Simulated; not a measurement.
# In(H2S)Et3 (C₆H₁₇InS): reading failed and doubtful runs

Aim: try 2 inputs for In(H2S)Et3 (C₆H₁₇InS) as typed, read how each ends, and find what has to change.

Program: an electronic-structure code, Gaussian basis. Level of theory: the settings change from run to run. These are calculated values, not measurements.

1 further run of the same task is left out (set aside as unsound or not needed).

### Step 1. The molecule

The structure was relaxed beforehand with r2SCAN-D4/def2-SVP. In takes a core potential in def2 sets; no spin-orbit term is included.

25 atoms, charge 0, spin multiplicity 1.

Atoms are counted from 1 here; the program's logs count them from 0.

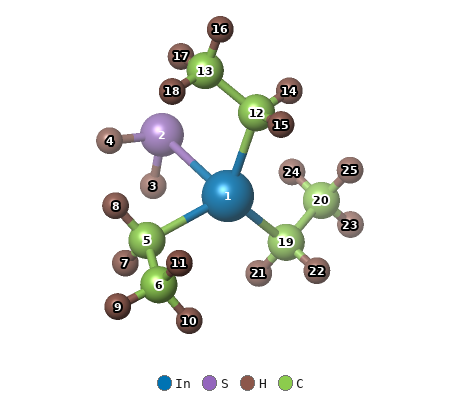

The geometry (indium blue, sulfur purple, hydrogen brown, carbon green); atoms are numbered from 1 in the order of the file.

### Step 2. Input 1

The input, in.yaml:

```yaml
crystal:
  periodic: [false, false, false]
  atoms:
    - {symbol: In, position_ang: [-0.078845, -0.140402, -0.254753]}
    - {symbol: S, position_ang: [0.254208, -0.223579, 2.647708]}
    - {symbol: H, position_ang: [0.801402, -1.460341, 2.613051]}
    - {symbol: H, position_ang: [1.466754, 0.374378, 2.592379]}
    - {symbol: C, position_ang: [2.096267, 0.047181, -0.594564]}
    - {symbol: C, position_ang: [2.498104, 0.019342, -2.070554]}
    - {symbol: H, position_ang: [2.596428, -0.774977, -0.050002]}
    - {symbol: H, position_ang: [2.440620, 0.986868, -0.124398]}
    - {symbol: H, position_ang: [3.590756, 0.110122, -2.215751]}
    - {symbol: H, position_ang: [2.190747, -0.919411, -2.563127]}
    - {symbol: H, position_ang: [2.034888, 0.843898, -2.639509]}
    - {symbol: C, position_ang: [-1.293286, 1.694115, -0.205927]}
    - {symbol: C, position_ang: [-0.629965, 2.844701, 0.550835]}
    - {symbol: H, position_ang: [-2.275174, 1.448196, 0.236269]}
    - {symbol: H, position_ang: [-1.498428, 1.991402, -1.250972]}
    - {symbol: H, position_ang: [-1.243859, 3.764815, 0.550985]}
    - {symbol: H, position_ang: [-0.450712, 2.591749, 1.612227]}
    - {symbol: H, position_ang: [0.349507, 3.114242, 0.117843]}
    - {symbol: C, position_ang: [-1.036020, -2.122572, -0.326382]}
    - {symbol: C, position_ang: [-2.304634, -2.223375, 0.519400]}
    - {symbol: H, position_ang: [-0.292595, -2.879485, -0.016895]}
    - {symbol: H, position_ang: [-1.262684, -2.346476, -1.384640]}
    - {symbol: H, position_ang: [-2.773066, -3.224086, 0.468992]}
    - {symbol: H, position_ang: [-2.110975, -2.020678, 1.588153]}
    - {symbol: H, position_ang: [-3.069439, -1.495609, 0.199639]}
basis:
  gaussian: {orbitals: def2-SVP, fitting: {mean_field: cc-pVTZ-jkfit}, point_charges: [{charge: 1.00, position_ang: [8.524, 0.065, -0.435]}]}
hamiltonian: {xc: {name: r2SCAN50}, dispersion: d4, pseudopotentials: {relativity: none}}
scf: {omitted_lower_state_checks: [starts]}
output: {forces: true}
```

The run is started by

```
$ dft run in.yaml --threads 4 --pin off --events-out ev --progress --plain --max-ram 6963MiB
```

The log of the run:

```text
Functional definition: r2SCAN50
  name "r2SCAN50"
  cite "Bursch, Neugebauer, Ehlert & Grimme, J. Chem. Phys. 156, 134105 (2022) doi:10.1063/5.0086040"
  cite "Furness, Kaplan, Ning, Perdew & Sun, J. Phys. Chem. Lett. 11, 8208 (2020) doi:10.1021/acs.jpclett.0c02405"
  cite "Furness, Kaplan, Ning, Perdew & Sun, J. Phys. Chem. Lett. 11, 9248 (2020) doi:10.1021/acs.jpclett.0c03077"
  parent r2scan
  parameter a = 0.5
  parameter k0 = 0.174
  parameter k1 = 0.065
  parameter a1 = 4.9479
  exchange = (1 - a)*r2scan_x(k0 = k0, k1 = k1, a1 = a1) + a*exact_x
  correlation = r2scan_c
these checks for a lower state are left out or cut short: starts
Error: <dir> the basis set cc-pVTZ-JKFIT has no functions for In
```

It took 0.25 s on 4 threads of Arm Neoverse V2, shared host.

What is wrong: Refused before any calculation. The fitting set named has no entry for an element of this molecule. Cure: leave the fitting key out, or name a set that covers all elements and suits the basis.

### Step 3. Input 2

The input, in.yaml:

```yaml
crystal:
  periodic: [false, false, false]
  atoms:
    - {symbol: In, position_ang: [0.102310, -0.028011, -0.310485]}
    - {symbol: S, position_ang: [0.386930, -0.305392, 2.792666]}
    - {symbol: H, position_ang: [0.914677, -1.576880, 2.375370]}
    - {symbol: H, position_ang: [1.594423, 0.369303, 2.748629]}
    - {symbol: C, position_ang: [2.104678, 0.263736, -0.653547]}
    - {symbol: C, position_ang: [2.451805, -0.174290, -2.063901]}
    - {symbol: H, position_ang: [2.741458, -0.776760, -0.082625]}
    - {symbol: H, position_ang: [2.566722, 0.818654, -0.243894]}
    - {symbol: H, position_ang: [3.574318, 0.184665, -2.019330]}
    - {symbol: H, position_ang: [2.108851, -1.057528, -2.580358]}
    - {symbol: H, position_ang: [1.875227, 1.063169, -2.468298]}
    - {symbol: C, position_ang: [-1.194722, 1.841861, -0.203533]}
    - {symbol: C, position_ang: [-0.661787, 2.712003, 0.574964]}
    - {symbol: H, position_ang: [-2.369626, 1.443329, 0.121929]}
    - {symbol: H, position_ang: [-1.639566, 2.101815, -1.404639]}
    - {symbol: H, position_ang: [-1.091533, 3.554994, 0.612179]}
    - {symbol: H, position_ang: [-0.117501, 2.683610, 1.765221]}
    - {symbol: H, position_ang: [0.480345, 3.195434, 0.148405]}
    - {symbol: C, position_ang: [-1.134019, -2.184055, -0.320707]}
    - {symbol: C, position_ang: [-2.632213, -2.168531, 0.447629]}
    - {symbol: H, position_ang: [-0.138535, -2.922196, -0.058333]}
    - {symbol: H, position_ang: [-1.272936, -2.360593, -1.279120]}
    - {symbol: H, position_ang: [-2.730753, -3.119714, 0.555819]}
    - {symbol: H, position_ang: [-2.186862, -2.193303, 1.695524]}
    - {symbol: H, position_ang: [-3.274039, -1.811610, 0.375607]}
basis:
  gaussian: {orbitals: def2-TZVP, final_grid: {core_spheres: 5, valence_spheres: 4, degree: 11}}
hamiltonian: {xc: {name: HF}}
correlation: {active_space: {window: {electrons: 6, orbitals: 2}}}
scf: {omitted_lower_state_checks: [starts]}
```

Launched as before.

The log of the run:

```text
Functional definition: HF
  name "HF"
  cite "Fock, Z. Phys. 61, 126 (1930) doi:10.1007/BF01340294"
  parent pbe
  exchange = exact_x
  correlation = 0
these checks for a lower state are left out or cut short: starts
2747 factors; integrals over basis functions are off by at most 1.3e-3 eV
mean field evaluation 1: about -22391.2976 eV, gradient 5.8e1 eV
mean field evaluation 2: about -22391.5448 eV, gradient 5.8e1 eV
mean field evaluation 4: about -22401.1852 eV, gradient 6.4e0 eV
mean field evaluation 8: about -22401.3779 eV, gradient 5.9e-1 eV
mean field evaluation 16: about -22401.3803 eV, gradient 1.1e-6 eV
mean field -22401.38027707 eV, -823.2355409814 hartree, gradient 1.1e-6 eV, S^2 0.000000; 0 other end points of the search recorded, 0 dependent functions left out
reference -22401.38027707 eV, -823.2355409814 hartree; 45, 45 occupied and 330, 330 virtual orbitals, 2747 factors
Error: 6 electrons in 2 orbitals form no window around the highest filled level of the reference
```

It took 11 s on 4 threads of Arm Neoverse V2, shared host; peak memory 1.7 GiB.

Diagnosis: It ended in an error. The active space doesn't fit the electrons. Its coordinates are also moved off the relaxed structure. Cure: choose a window whose electrons and orbitals fit the reference.

### Step 4. How the tries ended

| input | level | ended | cause | time |
| --- | --- | --- | --- | --- |
| 1 | r2SCAN50/def2-SVP | refused | the fitting set named has no entry for an element of this molecule | 0.25 s |
| 2 | HF/def2-TZVP | stopped by an error | the active space doesn't fit the electrons | 11 s |

In words: 1 refused, 1 stopped by an error. A refusal costs next to no computing time.
